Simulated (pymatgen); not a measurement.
# X-ray and neutron powder patterns of In

In in the tetragonal space group I4/mmm, with a = 3.251 Å and c = 4.947 Å. The two patterns below are simulations from the same structure, for Cu Kα₁ radiation (1.5406 Å) and neutrons of 2.52 Å (without magnetic scattering). The axis Q = 4π sin θ/λ doesn’t depend on the wavelength, so lines of the same planes stand at the same place.

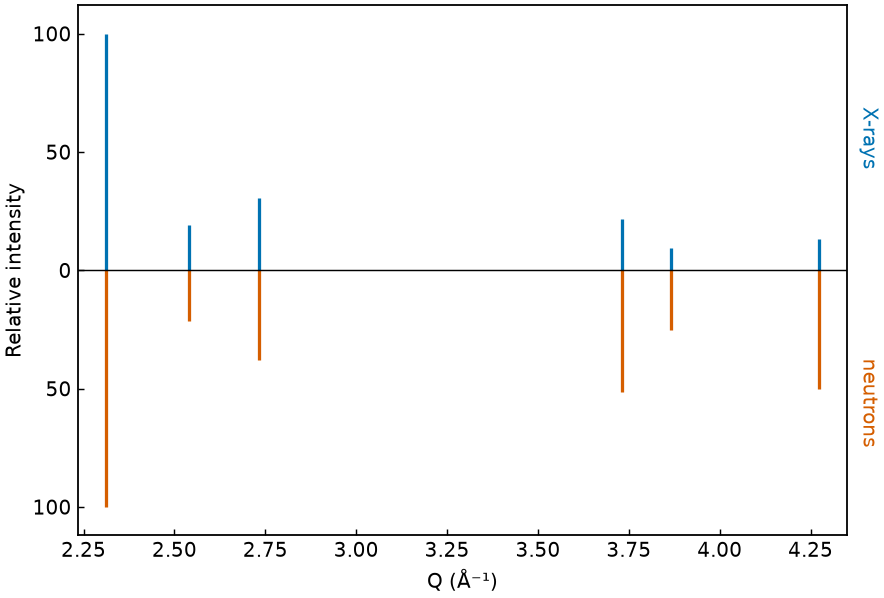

(101), at d = 2.717 Å, is the strongest line with both in the range shown. (103) goes from 13 % with X-rays to 50 % with neutrons. The X-ray pattern was computed with a B factor of 0.5 Å², the neutron pattern with the atoms at rest. Both patterns are scaled to their strongest line in the range shown; lines under about 1 % are missing.

Wall times of the underlying runs (pymatgen, In), all on 1 thread of Arm Neoverse N1, shared host:

| run | wall time |
| --- | --- |
| X-ray powder pattern | 2.9 s |
| neutron powder pattern | 2.8 s |
